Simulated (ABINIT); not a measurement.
## Converging GW for SrNiF6 (R-3m) in ABINIT

Aim: raise bands and screening cutoff together for SrNiF6 (R-3m) and follow gap and time.

Main program and level: ABINIT 10.8.3; LDA and many-body steps on it, plane waves.

### Step 1. Set-up

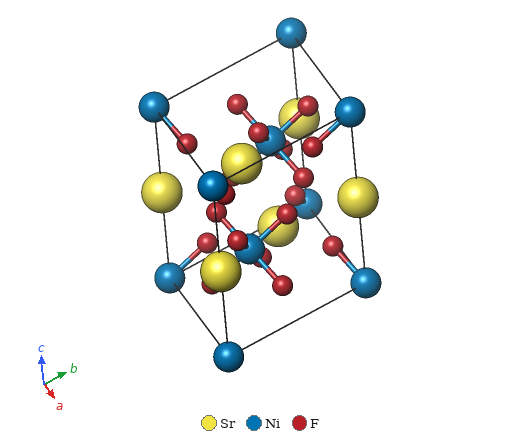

Start, viewed from a free direction; strontium yellow, nickel blue, fluorine red. This picture shows the conventional cell, with its axes. Bonds to atoms that aren't drawn are left out. Some periodic images of atoms are drawn too.

The cell and positions come from the Crystallography Open Database and are kept as given unless a step says otherwise.

### Step 2. Empty states on the mesh, 2×2×2 mesh, 209 bands

This step: ABINIT 10.8.3; DFT, LDA, plane waves, norm-conserving pseudopotentials.

The sums over transitions need many empty states on a uniform mesh; this step solves for them.

run.abi reads:

```
acell 3*1.0 Angstrom
rprim 
  3.536999999979 2.042087902112 2.218666666700
  -3.536999999979 2.042087902112 2.218666666700
  -0.000000000000 -4.084175804224 2.218666666700
ntypat 3
znucl 38 28 9
natom 8
typat 1 2 3 3 3 3 3 3
xred 
  0.500000000000 0.500000000000 0.500000000000
  0.000000000000 0.000000000000 0.000000000000
  0.276000000000 0.916000000000 0.276000000000
  0.276000000000 0.276000000000 0.916000000000
  0.916000000000 0.276000000000 0.276000000000
  0.724000000000 0.084000000000 0.724000000000
  0.084000000000 0.724000000000 0.724000000000
  0.724000000000 0.724000000000 0.084000000000
pp_dirpath "pseudos"
pseudos "Sr.upf, Ni.upf, F.upf"
ecut 45
ngkpt 2 2 2
nshiftk 1
shiftk 0 0 0
kptopt 1
chksymbreak 0
iscf -2
irdden 1
istwfk *1
nband 209
nbdbuf 18
tolwfr 1e-09
nstep 60
prtvol 0
indata_prefix "in"
outdata_prefix "out"
tmpdata_prefix "tmp"
```

Started as:

```bash
OMP_NUM_THREADS=1 mpirun -n 4 abinit run.abi > log
```

Numbers of over 12 decimals in the logs are rounded to 6 here.

The log of the run:

```text
.Version 10.8.3 of ABINIT. v10.8.2 released Aug 2026.

 Symmetries : space group R-3 m (#166); Bravais hR (rhombohedral)
[... echo of the input left out ...]
== DATASET  1 ==================================================================
-   mpi_nproc: 4, omp_nthreads: 1 (-1 if OMP is not activated)

--- !DatasetInfo
iteration_state: {dtset: 1, }
dimensions: {natom: 8, nkpt: 4, mband: 209, nsppol: 1, nspinor: 1, nspden: 1, mpw: 9384, }
cutoff_energies: {ecut:  45.0, pawecutdg:  -1.0, }
[...]
2.82221    2.83939    2.83939    2.85743    2.86349    2.86681    2.88589    2.89814
   2.89814    2.89852    2.90220    2.93295    2.93295    3.02078    3.02170    3.02948
   3.03727
 prteigrs : prtvol=0 or 1, do not print more k-points.

== END DATASET(S) ==============================================================
================================================================================

 -outvars: echo values of variables after computation  --------
            nband         209
             nkpt           4
          spgroup         166
 [... the other variables as echoed above ...]

 Calculation completed.
```

Run time: 2.1 min. Hardware: 4 MPI ranks of Arm Neoverse N1, shared host; peak memory 0.54 GiB.

Numbers from this step:

```yaml
gap: 0.9919 eV
k_of_the_valence_top: 0.5, 0.5, 0
k_of_the_conduction_bottom: 0, 0, 0
least_direct_gap: 0.9984 eV
k_points_computed: 4
lowest_point_of_the_top_converged_band_above_the_valence_top: 74.8765 eV
```

On this mesh the gap is 0.992 eV.

The density comes from a self-consistent run that is not shown.

### Step 3. Screening, 2×2×2 mesh, 54 bands, screening to 62.6 eV

The RPA dielectric matrix is built and inverted for each q.

This step: RPA screening on LDA, plane waves, norm-conserving pseudopotentials.

run.abi: that of step 2 with these lines changed.

```diff
@@ -26,10 +26,11 @@
 chksymbreak 0
-iscf -2
-irdden 1
 istwfk *1
-nband 209
-nbdbuf 18
-tolwfr 1e-09
-nstep 60
-prtvol 0
+occopt 1
+irdwfk 1
+optdriver 3
+nband 54
+ecuteps 2.3
+inclvkb 2
+awtr 1
+symchi 1
 indata_prefix "in"
```

The log of the run:

```text
.Version 10.8.3 of ABINIT. v10.8.2 released Aug 2026.

 Symmetries : space group R-3 m (#166); Bravais hR (rhombohedral)
[... echo of the input left out ...]
== DATASET  1 ==================================================================
-   mpi_nproc: 4, omp_nthreads: 1 (-1 if OMP is not activated)

--- !DatasetInfo
iteration_state: {dtset: 1, }
dimensions: {natom: 8, nkpt: 4, mband: 54, nsppol: 1, nspinor: 1, nspden: 1, mpw: 9384, }
cutoff_energies: {ecut:  45.0, pawecutdg:  -1.0, }
electrons: {nelect:   7.00000000E+01, charge:   0.00000000E+00, occopt:   1.00000000E+00, tsmear:   1.00000000E-02, }

 SCREENING: Calculation of the susceptibility and dielectric matrices

 Based on a program developped by R.W. Godby, V. Olevano, G. Onida, and L. Reining.
 Incorporated in ABINIT by V. Olevano, G.-M. Rignanese, and M. Torrent.
.Using double precision arithmetic ; gwpc =  8

[... cell and pseudopotentials left out ...]
--------------------------------------------------------------------------------

 ==== K-mesh for the wavefunctions ====
 Number of points in the irreducible wedge :     4
[... list of points left out ...]
 Together with 12 symmetry operations and time-reversal symmetry
 yields     8 points in the full Brillouin Zone.

 ==== Q-mesh for the screening function ====
 Number of points in the irreducible wedge :     4
[... list of points left out ...]
 Together with 12 symmetry operations and time-reversal symmetry
 yields     8 points in the full Brillouin Zone.

 setmesh: FFT mesh size selected  =    32x   32x   32
          total number of points  =        32768

 vcoul_init : cutoff-mode = AUXILIARY_FUNCTION
 q-points for optical limit:   1
     1)      0.000010    0.000020    0.000030

- screening: taking advantage of time-reversal symmetry
- Maximum band index for partially occupied states nbvw = 35
- Remaining bands to be divided among processors   nbcw = 19
- Number of bands treated by each node ~4

 Number of electrons calculated from density =   70.0000; Expected =   70.0000
 average of density, n =  0.107882
 r_s =    1.3031
 omega_plasma =   31.6833 [eV]

 calculating chi0 at frequencies [eV] :
  1    0.000000E+00    0.000000E+00
  2    0.000000E+00    3.168326E+01

--------------------------------------------------------------------------------
  q-point number  1        q = ( 0.000000, 0.000000, 0.000000) [r.l.u.]
--------------------------------------------------------------------------------
[... chi0 elements left out ...]
 For q-point:  0.000010 0.000020 0.000030
  dielectric constant =   3.5108
  dielectric constant without local fields =   4.3423

  Average fulfillment of the sum rule on Im[epsilon] for q-point    1 :     14.06  [%]
[... wings left out ...]
  q-point number  2        q = ( 0.500000, 0.000000, 0.000000) [r.l.u.]
--------------------------------------------------------------------------------
[... chi0 elements left out ...]
  Average fulfillment of the sum rule on Im[epsilon] for q-point    2 :     19.52  [%]

 [... 2 further q-points ...]
```

Elapsed: 18 s, on 4 MPI ranks; peak memory 1 GiB.

This step gave:

| Quantity | Value |
| --- | --- |
| ε∞ with local fields, on this mesh, along the program's q direction | 3.511 |
| the same without local fields | 4.342 |
| plasma frequency | 31.68 eV |
| plane waves in the screening matrix | 99 |

Local fields lower ε∞ by 19 %. On a Γ-centred mesh this coarse the value itself is usually too large, while a short band sum pulls it down.

### Step 4. 54 bands, 62.6 eV

The self-energy is evaluated for the states that the input lists, and the levels follow from it, in one-shot runs by the linearised quasiparticle equation.

This step: G0W0 on LDA, plane waves, norm-conserving pseudopotentials.

run.abi: that of step 3 with these lines changed.

```diff
@@ -29,8 +29,17 @@
 irdwfk 1
-optdriver 3
+optdriver 4
 nband 54
+gwcalctyp 0
+ecutsigx 45
+symsigma 1
+nkptgw 2
+kptgw 
+  0.5000000000 0.5000000000 0.0000000000
+  0.0000000000 0.0000000000 0.0000000000
+bdgw 
+  34 37
+  34 37
 ecuteps 2.3
-inclvkb 2
-awtr 1
-symchi 1
+irdscr 1
+ppmodel 1
 indata_prefix "in"
```

The log of the run:

```text
.Version 10.8.3 of ABINIT. v10.8.2 released Aug 2026.

 Symmetries : space group R-3 m (#166); Bravais hR (rhombohedral)
[... echo of the input left out ...]
== DATASET  1 ==================================================================
-   mpi_nproc: 4, omp_nthreads: 1 (-1 if OMP is not activated)

--- !DatasetInfo
iteration_state: {dtset: 1, }
dimensions: {natom: 8, nkpt: 4, mband: 54, nsppol: 1, nspinor: 1, nspden: 1, mpw: 9384, }
cutoff_energies: {ecut:  45.0, pawecutdg:  -1.0, }
electrons: {nelect:   7.00000000E+01, charge:   0.00000000E+00, occopt:   1.00000000E+00, tsmear:   1.00000000E-02, }

 SIGMA: Calculation of the GW corrections

 Based on a program developped by R.W. Godby, V. Olevano, G. Onida, and L. Reining.
 Incorporated in ABINIT by V. Olevano, G.-M. Rignanese, and M. Torrent.
.Using double precision arithmetic ; gwpc =  8

[... cell and pseudopotentials left out ...]
--------------------------------------------------------------------------------

 ==== K-mesh for the wavefunctions ====
 Number of points in the irreducible wedge :     4
[... list of points left out ...]
 Together with 12 symmetry operations and time-reversal symmetry
 yields     8 points in the full Brillouin Zone.

 ==== Q-mesh for screening function ====
 Number of points in the irreducible wedge :     4
[... list of points left out ...]
 Together with 12 symmetry operations and time-reversal symmetry
 yields     8 points in the full Brillouin Zone.

 vcoul_init : cutoff-mode = AUXILIARY_FUNCTION
 q-points for optical limit:   1
     1)      0.000010    0.000020    0.000030
 setmesh: FFT mesh size selected  =    54x   54x   54
          total number of points  =       157464

 Number of electrons calculated from density =   70.0000; Expected =   70.0000
 average of density, n =  0.107882
 r_s =    1.3031
 omega_plasma =   31.6833 [eV]

 === KS Band Gaps ===
  >>>> For spin  1
   Minimum direct gap =   0.9983 [eV], located at k-point      :   0.5000  0.5000  0.0000
   Fundamental gap    =   0.9920 [eV], Top of valence bands at :   0.5000  0.5000  0.0000
                                       Bottom of conduction at :   0.0000  0.0000  0.0000
 SIGMA fundamental parameters:
 PLASMON POLE MODEL  1
 number of plane-waves for SigmaX                 9349
 number of plane-waves for SigmaC and W             99
 number of plane-waves for wavefunctions          9349
 number of bands                                    54
 number of independent spin polarizations            1
 number of spinorial components                      1
 number of k-points in IBZ                           4
 number of q-points in IBZ                           4
 number of symmetry operations                      12
 number of k-points in BZ                            8
 number of q-points in BZ                            8
 number of frequencies for dSigma/dE                 9
 frequency step for dSigma/dE [eV]                0.25
 number of omega for Sigma on real axis              0
 max omega for Sigma on real axis  [eV]           0.00
 zcut for avoiding poles [eV]                     0.10

 EPSILON^-1 parameters (SCR file):
 dimension of the eps^-1 matrix on file             99
 dimension of the eps^-1 matrix used                99
 number of plane-waves for wavefunctions          9349
 number of bands                                    54
 number of q-points in IBZ                           4
 number of frequencies                               2
 number of real frequencies                          1
 number of imag frequencies                          1

 matrix elements of self-energy operator (all in [eV])

 Perturbative Calculation

--- !SelfEnergy_ee
iteration_state: {dtset: 1, }
kpoint     : [   0.500,    0.500,    0.000, ]
spin       : 1
KS_gap     :    0.998
QP_gap     :    3.912
Delta_QP_KS:    2.914
data: !SigmaeeData |
     Band     E0 <VxcDFT>   SigX SigC(E0)      Z dSigC/dE  Sig(E)    E-E0       E
       34   0.848 -28.619 -36.983   7.242   0.711  -0.407 -29.416  -0.797   0.050
       35   1.426 -27.598 -36.027   7.083   0.725  -0.380 -28.574  -0.976   0.450
       36   2.424 -28.643 -23.759  -2.229   0.730  -0.370 -26.705   1.938   4.362
       37   2.867 -28.851 -23.977  -2.221   0.726  -0.378 -26.926   1.926   4.792

--- !SelfEnergy_ee
iteration_state: {dtset: 1, }
kpoint     : [   0.000,    0.000,    0.000, ]
spin       : 1
KS_gap     :    1.370
QP_gap     :    4.516
Delta_QP_KS:    3.146
data: !SigmaeeData |
     Band     E0 <VxcDFT>   SigX SigC(E0)      Z dSigC/dE  Sig(E)    E-E0       E
       34   0.940 -28.728 -37.262   7.330   0.713  -0.403 -29.587  -0.858   0.082
       35   1.048 -23.481 -31.463   6.367   0.742  -0.348 -24.679  -1.198  -0.150
       36   2.418 -28.617 -23.697  -2.253   0.730  -0.370 -26.669   1.948   4.366
       37   2.418 -28.617 -23.697  -2.253   0.730  -0.370 -26.669   1.948   4.366

== END DATASET(S) ==============================================================
================================================================================

 -outvars: echo values of variables after computation  --------
           etotal      0.0000000000E+00
            nband          54
             nkpt           4
          spgroup         166
 [... the other variables as echoed above ...]

 Calculation completed.
```

It took 7.2 s on 4 MPI ranks; peak memory 0.89 GiB; 28 s of CPU time.

Numbers from this step:

```
G0W0 gap on the points computed              : 3.912 eV
starting gap on the mesh                     : 0.9919 eV
k of the valence top                         : 0.5, 0.5, 0
k of the conduction bottom                   : 0.5, 0.5, 0
Z at the valence top                         : 0.725
Z at the conduction bottom                   : 0.73
least direct G0W0 gap on the computed points : 3.912 eV
```

The gap on the mesh goes from 0.99 eV to 3.91 eV, a correction of +2.92 eV.

### Step 5. Screening, 2×2×2 mesh, 98 bands, screening to 114.3 eV

This step: RPA screening on LDA, plane waves, norm-conserving pseudopotentials.

run.abi: that of step 4 with these lines changed.

```diff
@@ -29,17 +29,8 @@
 irdwfk 1
-optdriver 4
-nband 54
-gwcalctyp 0
-ecutsigx 45
-symsigma 1
-nkptgw 2
-kptgw 
-  0.5000000000 0.5000000000 0.0000000000
-  0.0000000000 0.0000000000 0.0000000000
-bdgw 
-  34 37
-  34 37
-ecuteps 2.3
-irdscr 1
-ppmodel 1
+optdriver 3
+nband 98
+ecuteps 4.2
+inclvkb 2
+awtr 1
+symchi 1
 indata_prefix "in"
```

The log of the run:

```text
.Version 10.8.3 of ABINIT. v10.8.2 released Aug 2026.

 Symmetries : space group R-3 m (#166); Bravais hR (rhombohedral)
[... echo of the input left out ...]
== DATASET  1 ==================================================================
-   mpi_nproc: 4, omp_nthreads: 1 (-1 if OMP is not activated)

--- !DatasetInfo
iteration_state: {dtset: 1, }
dimensions: {natom: 8, nkpt: 4, mband: 98, nsppol: 1, nspinor: 1, nspden: 1, mpw: 9384, }
cutoff_energies: {ecut:  45.0, pawecutdg:  -1.0, }
electrons: {nelect:   7.00000000E+01, charge:   0.00000000E+00, occopt:   1.00000000E+00, tsmear:   1.00000000E-02, }

 SCREENING: Calculation of the susceptibility and dielectric matrices

 Based on a program developped by R.W. Godby, V. Olevano, G. Onida, and L. Reining.
 Incorporated in ABINIT by V. Olevano, G.-M. Rignanese, and M. Torrent.
.Using double precision arithmetic ; gwpc =  8

[... cell and pseudopotentials left out ...]
--------------------------------------------------------------------------------

 ==== K-mesh for the wavefunctions ====
 Number of points in the irreducible wedge :     4
[... list of points left out ...]
 Together with 12 symmetry operations and time-reversal symmetry
 yields     8 points in the full Brillouin Zone.

 ==== Q-mesh for the screening function ====
 Number of points in the irreducible wedge :     4
[... list of points left out ...]
 Together with 12 symmetry operations and time-reversal symmetry
 yields     8 points in the full Brillouin Zone.

 setmesh: FFT mesh size selected  =    36x   36x   36
          total number of points  =        46656

 vcoul_init : cutoff-mode = AUXILIARY_FUNCTION
 q-points for optical limit:   1
     1)      0.000010    0.000020    0.000030

- screening: taking advantage of time-reversal symmetry
- Maximum band index for partially occupied states nbvw = 35
- Remaining bands to be divided among processors   nbcw = 63
- Number of bands treated by each node ~15

 Number of electrons calculated from density =   70.0000; Expected =   70.0000
 average of density, n =  0.107882
 r_s =    1.3031
 omega_plasma =   31.6833 [eV]

 calculating chi0 at frequencies [eV] :
  1    0.000000E+00    0.000000E+00
  2    0.000000E+00    3.168326E+01

--------------------------------------------------------------------------------
  q-point number  1        q = ( 0.000000, 0.000000, 0.000000) [r.l.u.]
--------------------------------------------------------------------------------
[... chi0 elements left out ...]
 For q-point:  0.000010 0.000020 0.000030
  dielectric constant =   3.6655
  dielectric constant without local fields =   4.5786

  Average fulfillment of the sum rule on Im[epsilon] for q-point    1 :     31.72  [%]
[... wings left out ...]
  q-point number  2        q = ( 0.500000, 0.000000, 0.000000) [r.l.u.]
--------------------------------------------------------------------------------
[... chi0 elements left out ...]
  Average fulfillment of the sum rule on Im[epsilon] for q-point    2 :     38.39  [%]

 [... 2 further q-points ...]
```

Wall time 51 s (4 MPI ranks); peak memory 1.3 GiB; 3.4 min of CPU time.

This step gave:

```
ε∞ with local fields, on this mesh, along the program's q direction : 3.666
the same without local fields                                       : 4.579
plasma frequency                                                    : 31.68 eV
plane waves in the screening matrix                                 : 255
```

(Part 1 of 2 ends here.)

[Paths, hosts, dates, memory and timing lines, banners, echoed tables and standing remarks are left out of the program output.]

[Logs are printed without paths, hosts, clocks, repeated set-up lines and the standing remarks that a program may print on its own settings, such as how far it seeks lower states.]

[Runs of the session that timed out or met a known fault of the program may be left out.]

[Hosts, paths, dates, database ids (printed as entryN), source tags and the programs' standing remarks are cut or masked in the printed files.]

[G0W0 gaps are taken among the corrected bands and points alone; a level outside them can change the order at an edge.]

[Where the unnamed code stands beside ABINIT at settings called matched, ABINIT's density can come from a denser mesh and the files from another edition; pairs whose starting gaps differed by over 0.03 eV were left out, so agreement reads better than it is.]
